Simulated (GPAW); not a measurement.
Consider ZnSe (Stilleite, F-43m).

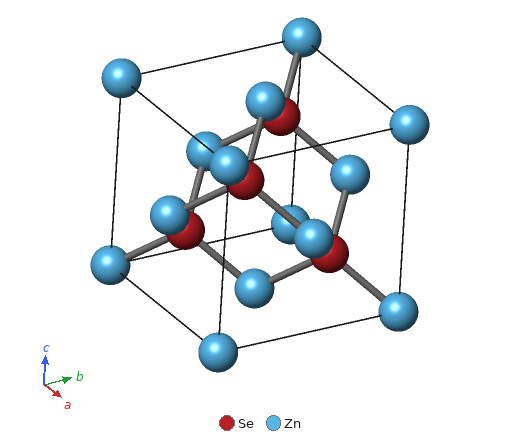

The structure (selenium red, zinc blue). Bonds to atoms that aren't drawn are left out. Some periodic images of atoms are drawn too.

```cif
data_structure
_symmetry_space_group_name_H-M 'P 1'
_symmetry_Int_Tables_number 1
_cell_length_a 4.0076
_cell_length_b 4.0076
_cell_length_c 4.0076
_cell_angle_alpha 60.000
_cell_angle_beta 60.000
_cell_angle_gamma 60.000
_cell_volume 45.51
loop_
_atom_site_label
_atom_site_type_symbol
_atom_site_fract_x
_atom_site_fract_y
_atom_site_fract_z
_atom_site_occupancy
Se1 Se 0.75000 0.75000 0.75000 1
Zn2 Zn 0.00000 0.00000 0.00000 1
```

Absorber: atom 1, with 4 Zn at 2.45 Å (tetrahedral, site symmetry -43m). Method: GPAW, PBE, full core hole (charged cell), 8-atom cell with 5.7 Å between holes, 4×4×4 k points, dipole transitions, Gaussian full width 2.33 eV up to 4 eV, rising linearly to 3.5 eV at 25 eV.

Question: What does the Se K edge look like?

Main maxima up to 30 eV above the zero (height): 7.2 eV (1.47), 15.2 eV (0.98), 22.6 eV (0.97) and 26.8 eV (1.10). A K edge sees empty p states on the absorber. 

The Se K spectrum (energy from the lowest empty level; intensity scaled to a mean of 1 over the first 20 eV):

| E (eV) | intensity |
| --- | --- |
| -2.0 | 0.00 |
| -0.5 | 0.03 |
| 1.0 | 0.43 |
| 2.5 | 1.23 |
| 4.0 | 1.39 |
| 5.5 | 1.38 |
| 7.0 | 1.46 |
| 8.5 | 1.28 |
| 10.0 | 0.81 |
| 11.5 | 0.60 |
| 13.0 | 0.77 |
| 14.5 | 0.96 |
| 16.0 | 0.97 |
| 17.5 | 0.97 |
| 19.0 | 0.86 |
| 20.5 | 0.82 |
| 22.0 | 0.95 |
| 23.5 | 0.93 |
| 25.0 | 0.92 |
| 26.5 | 1.09 |
| 28.0 | 1.00 |
| 29.5 | 0.79 |
| 31.0 | 0.84 |

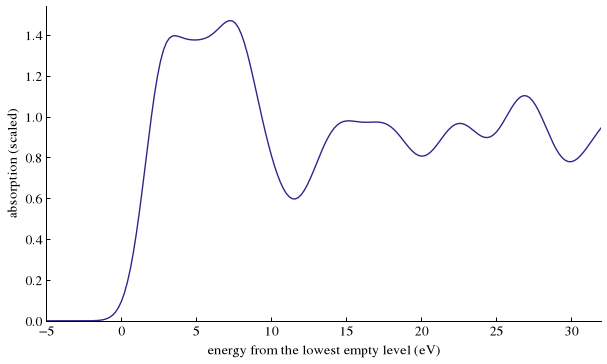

The Se K edge.

The script folds with a Gaussian, whereas the core hole's own line is a Lorentzian, so the onset is too steep and the first peak too high. The holes are only 5.7 Å apart, so the shape is probably not converged with cell size; no larger cell was run here. Lifetime broadening is put in by hand, and intensities beyond about 20 eV depend on it and on the partial waves. The structure is a published determination, not relaxed.

Measured cost of the runs behind these results (GPAW, PBE, ZnSe, cutoff 430 eV), all on 4 MPI ranks of Arm Neoverse V1, shared host:

| run | atoms | k-mesh | spectrum's k-mesh | empty bands | core hole | wall time |
| --- | --- | --- | --- | --- | --- | --- |
| SCF | 2 | 8×8×8 | – | – | – | 5.2 s |
| core-level spectrum | 8 | 3×3×3 | 4×4×4 | 111 | FCH | 55 s |

[Banner, clock and machine lines of the logs are left out without a mark of their own.]

[Logs are printed without paths, hosts, clocks, repeated set-up lines and the standing remarks that a program may print on its own settings, such as how far it seeks lower states.]

[Hosts, paths, dates, database ids (printed as entryN), source tags and the programs' standing remarks are cut or masked in the printed files.]

[Lists of maxima count a maximum above −3 eV only where it reaches 4 % of the highest in the window and stands out from its surroundings by 2 % of it (1.5 % where it reaches 55 %); shoulders and weaker maxima are passed over, and of the rest the first, up to two pre-edge ones and the few strongest are named.]
